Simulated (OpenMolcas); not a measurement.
Run report: Co²⁺, multiconfigurational calculation

Co²⁺, among 4 point charges of −2 e at 2.14 Å, tetrahedron (Td), whose field is part of the energies. Computed at this level: state-averaged CASSCF, active space 7 electrons in the shell 3d, basis ANO-RCC-VTZP, DKH2 scalar Hamiltonian, spin-orbit coupling by RASSI with atomic mean-field integrals (OpenMolcas).

## Input
```
&GATEWAY
Coord
1

Co 0.0 0.0 0.0
Basis=ANO-RCC-VTZP
Group=NoSym
NoMove
AngMom=0.0 0.0 0.0
AMFI
XField
4 Angstrom 0
1.235530 1.235530 1.235530 -2.000000
1.235530 -1.235530 -1.235530 -2.000000
-1.235530 1.235530 -1.235530 -2.000000
-1.235530 -1.235530 1.235530 -2.000000
&SEWARD
&RASSCF
FileOrb=start.orb
Symmetry=1
Spin=4
nActEl=7 0 0
Inactive=9
Ras2=5
CIRoot=10 10 1
SDav=10
CIMx=300
Iter=120 100
PrWF=0.3
OrbListing=Nothing
MaxOrb=0
>>> COPY $Project.JobIph JOB001
&RASSCF
FileOrb=start.orb
Symmetry=1
Spin=2
nActEl=7 0 0
Inactive=9
Ras2=5
CIRoot=40 40 1
SDav=40
CIMx=300
Iter=120 100
PrWF=0.3
OrbListing=Nothing
MaxOrb=0
>>> COPY $Project.JobIph JOB002
&RASSI
NrOfJobIphs=2 10 40
1 2 3 4 5 6 7 8 9 10
1 2 3 4 5 6 7 8 9 10 11 12 13 14 15 16 17 18 19 20 21 22 23 24 25 26 27
28 29 30 31 32 33 34 35 36 37 38 39 40
IphNames
JOB001
JOB002
EJob
SpinOrbit
DIPRint=1.0
SOCoupling=1000.0
Subsets=2
Property=9
'ANGMOM' 1 'ANGMOM' 2 'ANGMOM' 3 'MLTPL  1' 1 'MLTPL  1' 2 'MLTPL  1' 3
'AMFI' 1 'AMFI' 2 'AMFI' 3
SOProperty=3
'ANGMOM' 1 'ANGMOM' 2 'ANGMOM' 3
```

The file start.orb holds starting orbitals from an earlier step. A driver script formed the levels outside the program, from RASSI's spin-orbit matrix and the active-space energies, averaged over the components of each term or state.

Run as:
```bash
OMP_NUM_THREADS=1 MOLCAS_MEM=1689 MOLCAS_PROJECT=a pymolcas a.inp > a.log  # once for each step of the input, in one work folder
```

## The program's output (extracts)
```
--- SEWARD ---
Basis set label: CO.ANO-RCC...6S5P3D2F1G.

      Electronic valence basis set:
      ------------------
      Associated Effective Charge  27.000000 au
      Associated Actual Charge     27.000000 au
      Nuclear Model: Point charge

      Shell  nPrim  nBasis  Cartesian Spherical Contaminant
         s      21       6        X
         p      15       5        X
         d      10       3                 X
         f       6       2                 X
         g       4       1                 X
                  Relativistic Douglas-Kroll-Hess integrals:
                    - DKH order of Hamiltonian: 2
                    - DKH order of Properties : 0
                  Atomic mean-field integrals
--- RASSCF ---
Wave function specifications:
      -----------------------------

      Number of closed shell electrons          18
      Number of electrons in active shells       7
      Max number of holes in RAS1 space          0
      Max nr of electrons in RAS3 space          0
      Number of inactive orbitals                9
      Number of active orbitals                  5
      Number of secondary orbitals              45
      Spin quantum number                      1.5
      State symmetry                             1
Orbital specifications:
      -----------------------

      Symmetry species                           1
                                                 a
      Frozen orbitals                            0
      Inactive orbitals                          9
      Active orbitals                            5
      RAS1 orbitals                              0
      RAS2 orbitals                              5
      RAS3 orbitals                              0
      Secondary orbitals                        45
      Deleted orbitals                           0
      Number of basis functions                 59
      Number of CSFs                            10
      Number of root(s) required                10
      Iter CI   SX   CI       RASSCF       Energy    max ROT     max BLB   max BLB  Level Ln srch  Step   QN
          iter iter root      energy       change     param      element    value   shift minimum  type update
 Nr of preliminary CI iterations:   1
      Total energies have been shifted. Add                -1000.00 au
        1   1   12    0  -394.88222142    0.00E+00  -7.65E-02   11  28 1  2.27E-01*  0.29   0.00    SX    NO
        2   1   13    0  -394.92553784   -4.33E-02* -3.56E-02    8  22 1  1.91E-01*  0.53   0.00    SX    NO
        3   1   12    0  -394.94139244   -1.59E-02*  2.36E-02    9  23 1 -9.77E-02*  0.38   0.00    SX    NO
        4   1   12    0  -394.94577447   -4.38E-03*  1.44E-02    9  23 1  6.50E-02*  0.47   0.00    SX    NO
        5   1   11    0  -394.94774016   -1.97E-03*  5.62E-03    9  23 1 -4.09E-02*  0.41   0.62    QN   YES
        6   1    9    0  -394.94892533   -1.19E-03* -1.22E-03   11  18 1  1.87E-03*  0.43   1.02    QN   YES
        7   1    8    0  -394.94893710   -1.18E-05* -1.07E-03   11  18 1  9.36E-04*  0.43   1.88    LS   YES
        8   1    9    0  -394.94894042   -3.32E-06*  1.40E-04    9  23 1  8.23E-04*  0.43   1.00    QN   YES
        9   1    7    0  -394.94894093   -5.06E-07*  2.92E-05    7  21 1  7.59E-05   0.43   1.11    QN   YES
       10   1    5    0  -394.94894094   -1.19E-08* -9.37E-06   14  31 1  2.06E-05   0.43   1.20    QN   YES
       11   1    5    0  -394.94894094   -9.21E-10   1.88E-06   12  29 1  5.74E-06   0.43   1.16    QN   YES
      Convergence after 11 iterations
       12   1    5    0  -394.94894094   -4.25E-11   1.88E-06    8  22 1 -7.54E-07   0.43   1.16    QN   YES
      Natural orbitals and occupation numbers for root  1
      sym 1:   1.000000   1.000000   2.000000   1.000000   2.000000
      Natural orbitals and occupation numbers for root  2
      sym 1:   1.859235   1.140765   1.859235   1.000000   1.140765
      Natural orbitals and occupation numbers for root  3
      sym 1:   1.000000   1.640052   1.359948   1.359948   1.640052
::    RASSCF root number  1 Total energy:  -1394.98079996
::    RASSCF root number  2 Total energy:  -1394.97521943
::    RASSCF root number  3 Total energy:  -1394.97521943
::    RASSCF root number  4 Total energy:  -1394.97521943
::    RASSCF root number  5 Total energy:  -1394.97086736
::    RASSCF root number  6 Total energy:  -1394.97086736
::    RASSCF root number  7 Total energy:  -1394.97086736
::    RASSCF root number  8 Total energy:  -1394.89011635
::    RASSCF root number  9 Total energy:  -1394.89011635
::    RASSCF root number 10 Total energy:  -1394.89011635
--- RASSCF ---
Wave function specifications:
      -----------------------------

      Number of closed shell electrons          18
      Number of electrons in active shells       7
      Max number of holes in RAS1 space          0
      Max nr of electrons in RAS3 space          0
      Number of inactive orbitals                9
      Number of active orbitals                  5
      Number of secondary orbitals              45
      Spin quantum number                      0.5
      State symmetry                             1
Orbital specifications:
      -----------------------

      Symmetry species                           1
                                                 a
      Frozen orbitals                            0
      Inactive orbitals                          9
      Active orbitals                            5
      RAS1 orbitals                              0
      RAS2 orbitals                              5
      RAS3 orbitals                              0
      Secondary orbitals                        45
      Deleted orbitals                           0
      Number of basis functions                 59
      Number of CSFs                            40
      Number of root(s) required                40
      Iter CI   SX   CI       RASSCF       Energy    max ROT     max BLB   max BLB  Level Ln srch  Step   QN
          iter iter root      energy       change     param      element    value   shift minimum  type update
 Nr of preliminary CI iterations:   1
      Total energies have been shifted. Add                -1000.00 au
        1   1   11    0  -394.82778141    0.00E+00  -5.41E-03   14  31 1 -1.56E-02*  0.43   0.00    SX    NO
        2   1   10    0  -394.82805708   -2.76E-04*  1.94E-03    9  23 1 -1.43E-02*  0.42   0.00    SX    NO
        3   1   10    0  -394.82811467   -5.76E-05* -1.71E-03    9  23 1  5.83E-03*  0.42   0.00    SX    NO
        4   1   10    0  -394.82813552   -2.09E-05* -9.86E-04    9  23 1 -4.71E-03*  0.42   0.00    SX    NO
        5   1    9    0  -394.82814393   -8.41E-06* -4.11E-04    9  23 1  2.83E-03*  0.42   0.61    QN   YES
        6   1    7    0  -394.82815009   -6.16E-06*  4.05E-05   10  20 1  5.31E-05   0.42   1.01    QN   YES
        7   1    7    0  -394.82815012   -2.51E-08*  3.99E-05   10  20 1  2.74E-05   0.42   1.89    QN   YES
        8   1    5    0  -394.82815012   -7.87E-09  -1.60E-06   14  31 1  3.68E-06   0.42   1.01    QN   YES
      Convergence after  8 iterations
        9   1    5    0  -394.82815012   -5.98E-11  -1.60E-06    9  23 1  1.19E-06   0.42   1.01    QN   YES
      Natural orbitals and occupation numbers for root  1
      sym 1:   1.256194   1.154135   1.608379   1.282169   1.699124
      Natural orbitals and occupation numbers for root  2
      sym 1:   1.205471   1.179496   1.699124   1.307530   1.608379
      Natural orbitals and occupation numbers for root  3
      sym 1:   1.292322   1.273909   1.502080   1.279822   1.651867
::    RASSCF root number  1 Total energy:  -1394.89117654
::    RASSCF root number  2 Total energy:  -1394.89117654
::    RASSCF root number  3 Total energy:  -1394.89099078
::    RASSCF root number  4 Total energy:  -1394.89099078
::    RASSCF root number  5 Total energy:  -1394.89099078
::    RASSCF root number  6 Total energy:  -1394.89096907
::    RASSCF root number  7 Total energy:  -1394.88923753
::    RASSCF root number  8 Total energy:  -1394.88923753
::    RASSCF root number  9 Total energy:  -1394.88923753
::    RASSCF root number 10 Total energy:  -1394.86513288
::    RASSCF root number 11 Total energy:  -1394.86513288
::    RASSCF root number 12 Total energy:  -1394.86513288
::    RASSCF root number 13 Total energy:  -1394.86324902
::    RASSCF root number 14 Total energy:  -1394.86324902
::    RASSCF root number 15 Total energy:  -1394.86324902
::    RASSCF root number 16 Total energy:  -1394.86086357
::    RASSCF root number 17 Total energy:  -1394.86086357
::    RASSCF root number 18 Total energy:  -1394.86060144
::    RASSCF root number 19 Total energy:  -1394.86060144
::    RASSCF root number 20 Total energy:  -1394.86060144
::    RASSCF root number 21 Total energy:  -1394.85992496
::    RASSCF root number 22 Total energy:  -1394.85992496
::    RASSCF root number 23 Total energy:  -1394.85992496
::    RASSCF root number 24 Total energy:  -1394.85215455
::    RASSCF root number 25 Total energy:  -1394.85215455
::    RASSCF root number 26 Total energy:  -1394.85215455
::    RASSCF root number 27 Total energy:  -1394.85062739
::    RASSCF root number 28 Total energy:  -1394.85062739
::    RASSCF root number 29 Total energy:  -1394.77968957
::    RASSCF root number 30 Total energy:  -1394.77868898
--- RASSI ---
SPIN-FREE ENERGIES:
  (Shifted by EMIN (a.u.) =      -1394.9807999615)

 SF State       Relative EMIN(au)   Rel lowest level(eV)    D:o, cm**(-1)      L_eff

     1             0.0000000000        0.0000000000              0.0000         3.0
     2             0.0055805302        0.1518539632           1224.7848         3.0
     3             0.0055805302        0.1518539632           1224.7848         3.0
     4             0.0055805302        0.1518539632           1224.7848         3.0
     5             0.0099325978        0.2702797555           2179.9532         3.0
     6             0.0099325978        0.2702797555           2179.9532         3.0
     7             0.0099325978        0.2702797555           2179.9532         3.0
    11             0.0896234180        2.4387774427          19670.0666         4.0
    12             0.0896234180        2.4387774427          19670.0666         4.0
    13             0.0898091821        2.4438323416          19710.8371         4.0
    14             0.0898091821        2.4438323416          19710.8371         4.0
    15             0.0898091821        2.4438323416          19710.8371         4.0
    16             0.0898308919        2.4444230958          19715.6019         4.0
     8             0.0906836149        2.4676268703          19902.7529         1.0
     9             0.0906836149        2.4676268703          19902.7529         1.0
    10             0.0906836149        2.4676268703          19902.7529         1.0
    17             0.0915624347        2.4915407772          20095.6316         4.0
    18             0.0915624347        2.4915407772          20095.6316         4.0
    19             0.0915624347        2.4915407772          20095.6316         4.0
    20             0.1156670843        3.1474617074          25385.9907         4.0
    21             0.1156670843        3.1474617074          25385.9907         4.0
    22             0.1156670843        3.1474617074          25385.9907         4.0
    23             0.1175509376        3.1987239671          25799.4487         4.9
    24             0.1175509376        3.1987239671          25799.4487         4.9
    25             0.1175509376        3.1987239671          25799.4487         4.9
    26             0.1199363919        3.2636354855          26322.9954         4.8
    27             0.1199363919        3.2636354855          26322.9954         4.8
    28             0.1201985227        3.2707684273          26380.5265         4.2
    29             0.1201985227        3.2707684273          26380.5265         4.2
    30             0.1201985227        3.2707684273          26380.5265         4.2
    31             0.1208750003        3.2891763216          26528.9961         4.0
    32             0.1208750003        3.2891763216          26528.9961         4.0
    33             0.1208750003        3.2891763216          26528.9961         4.0
    34             0.1286454135        3.5006200369          28234.4047         2.2
    35             0.1286454135        3.5006200369          28234.4047         2.2
    36             0.1286454135        3.5006200369          28234.4047         2.2
    37             0.1301725732        3.5421761692          28569.5775         2.3
    38             0.1301725732        3.5421761692          28569.5775         2.3
    39             0.2011103900        5.4724925006          44138.6287         3.0
    40             0.2021109862        5.4997201101          44358.2342         3.0
Eigenvalues of complex Hamiltonian:
   -----------------------------------
  (Shifted by EMIN (a.u.) =      -1394.9807999615)

 SO State       Relative EMIN(au)   Rel lowest level(eV)    D:o, cm**(-1)     J-value

     1            -0.0016345711        0.0000000000              0.0000         3.4
     2            -0.0016345711        0.0000000000              0.0000         3.5
     3            -0.0016345711        0.0000000000              0.0000         3.2
     4            -0.0016345711        0.0000000000              0.0000         3.3
     5             0.0031101425        0.1291102337           1041.3443         3.2
     6             0.0031101425        0.1291102337           1041.3443         3.2
     7             0.0031101425        0.1291102337           1041.3443         3.7
     8             0.0031101425        0.1291102337           1041.3443         3.7
     9             0.0040715113        0.1552704121           1252.3403         3.3
    10             0.0040715113        0.1552704121           1252.3403         3.3
    11             0.0061229136        0.2110919133           1702.5711         2.6
    12             0.0061229136        0.2110919133           1702.5711         2.7
    13             0.0061229136        0.2110919133           1702.5711         2.6
    14             0.0061229136        0.2110919133           1702.5711         2.5
    15             0.0062085490        0.2134221712           1721.3659         2.7
    16             0.0062085490        0.2134221712           1721.3659         2.7
    17             0.0074550593        0.2473414437           1994.9433         3.1
    18             0.0074550593        0.2473414437           1994.9433         3.1
    19             0.0099539147        0.3153387624           2543.3786         2.4
    20             0.0099539147        0.3153387624           2543.3786         2.5
    21             0.0099539147        0.3153387624           2543.3786         2.4
    22             0.0099539147        0.3153387624           2543.3786         2.4
    23             0.0120433260        0.3721945404           3001.9514         2.1
    24             0.0120433260        0.3721945404           3001.9514         2.1
    25             0.0131382644        0.4019893330           3242.2626         1.2
    26             0.0131382644        0.4019893330           3242.2626         1.4
    27             0.0131382644        0.4019893330           3242.2626         1.7
    28             0.0131382644        0.4019893330           3242.2626         1.6
    29             0.0875276845        2.4262285767          19568.8532         3.6
    30             0.0875276845        2.4262285767          19568.8532         3.6
    31             0.0877911107        2.4333967694          19626.6686         3.8
    32             0.0877911107        2.4333967694          19626.6686         3.7
    33             0.0877911107        2.4333967694          19626.6686         3.4
    34             0.0877911107        2.4333967694          19626.6686         3.4
    35             0.0892807172        2.4739310258          19953.5994         1.6
    36             0.0892807172        2.4739310258          19953.5994         1.6
    37             0.0892807172        2.4739310258          19953.5994         2.5
    38             0.0892807172        2.4739310258          19953.5994         2.4
    39             0.0893002359        2.4744621571          19957.8832         2.0
    40             0.0893002359        2.4744621571          19957.8832         2.0
    41             0.0898273814        2.4888065174          20073.5783         3.4
Weights of the five most important spin-orbit-free states for each spin-orbit state.

 SO State  Total energy (au)           Spin-free states, spin, and weights
 -------------------------------------------------------------------------------------------------------
    1        -0.001635       1 1.5  0.8145    3 1.5  0.0746    4 1.5  0.0549    2 1.5  0.0466    7 1.5  0.0027
    2        -0.001635       1 1.5  0.8145    4 1.5  0.0989    2 1.5  0.0565    3 1.5  0.0207    5 1.5  0.0027
    3        -0.001635       1 1.5  0.8145    3 1.5  0.0761    2 1.5  0.0573    4 1.5  0.0427    7 1.5  0.0027
    4        -0.001635       1 1.5  0.8145    2 1.5  0.0743    3 1.5  0.0635    4 1.5  0.0382    6 1.5  0.0029
    5         0.003110       4 1.5  0.3616    3 1.5  0.2595    2 1.5  0.1699    7 1.5  0.0842    5 1.5  0.0662
    6         0.003110       4 1.5  0.3708    3 1.5  0.2561    2 1.5  0.1641    7 1.5  0.0788    5 1.5  0.0753
    7         0.003110       2 1.5  0.3537    3 1.5  0.2786    4 1.5  0.1586    6 1.5  0.0840    5 1.5  0.0633
    8         0.003110       2 1.5  0.3670    3 1.5  0.2604    4 1.5  0.1636    6 1.5  0.0834    5 1.5  0.0695
    9         0.004072       4 1.5  0.2535    3 1.5  0.2535    2 1.5  0.2535    7 1.5  0.0793    6 1.5  0.0793
   10         0.004072       4 1.5  0.2535    2 1.5  0.2535    3 1.5  0.2535    7 1.5  0.0793    6 1.5  0.0793
   11         0.006123       4 1.5  0.3527    2 1.5  0.1834    1 1.5  0.1666    6 1.5  0.0797    3 1.5  0.0776
   12         0.006123       4 1.5  0.3663    1 1.5  0.1666    2 1.5  0.1294    3 1.5  0.1181    5 1.5  0.0972
```

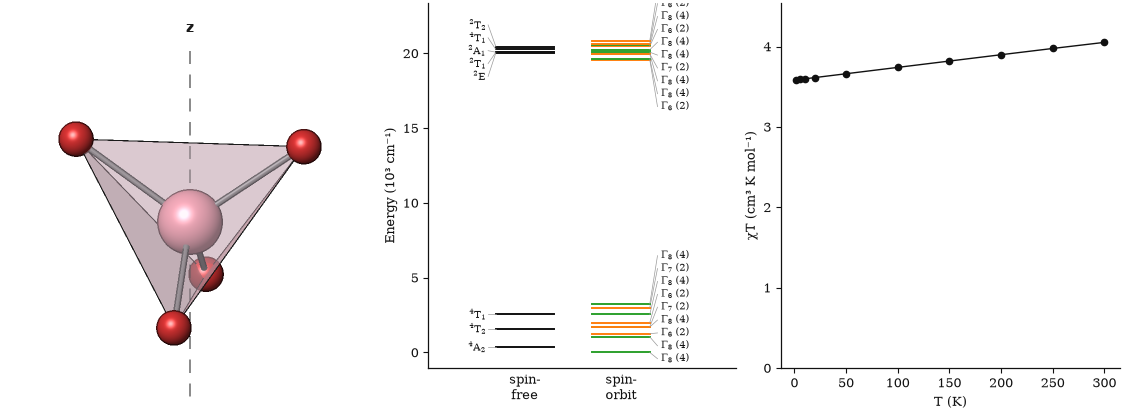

**Figure 1.** Co²⁺ (3d⁷) among 4 point charges of −2 e at 2.14 Å, arranged as: tetrahedron (Td), with its levels and susceptibility. Labels give the representation in O, Td, D4 or D3 as the site allows (double group for half-integer spin) where it could be assigned and, in brackets, the degeneracy; spin-free states, where drawn, share the zero of the spin-orbit levels. Powder susceptibility by Van Vleck's formula. The ground level is Γ₈, 4-fold degenerate, 100 % from states of spin multiplicity 4. The next level lies at 1,040 cm⁻¹ (Γ₈). The lowest spin-free state is ⁴A₂, from the free-ion F term; of the same spin there follow at 1,220 cm⁻¹ (⁴T₂), 2,180 cm⁻¹ (⁴T₁) and 19,900 cm⁻¹ (⁴T₁) above it. A ligand-field fit to the spin-free states gives |10Dq| = 1,140 cm⁻¹, B = 1,220 and C = 4,520 cm⁻¹ (rms misfit 30 cm⁻¹). χT is 3.59 cm³ K mol⁻¹ at 2 K and 4.05 at 300 K, an effective moment of 5.69 μB.

## Key numbers

- outcome: converged
- energy of the lowest spin-free term: −1394.98080 hartree
- energy of the lowest spin-orbit level: −1394.98243 hartree
- largest spread among components of a term: 0.0 cm⁻¹
- hardware: 1 thread of Intel Xeon @ 2.90GHz (Ice Lake), 64 GiB of memory available, shared host
- wall time: 13 s
- peak memory: 0.37 GiB

## Notes

Without dynamic correlation the splittings between terms come out too large, often by 20 to 50 %. Caveats: point charges lack covalency, field too small at true ligand charges.
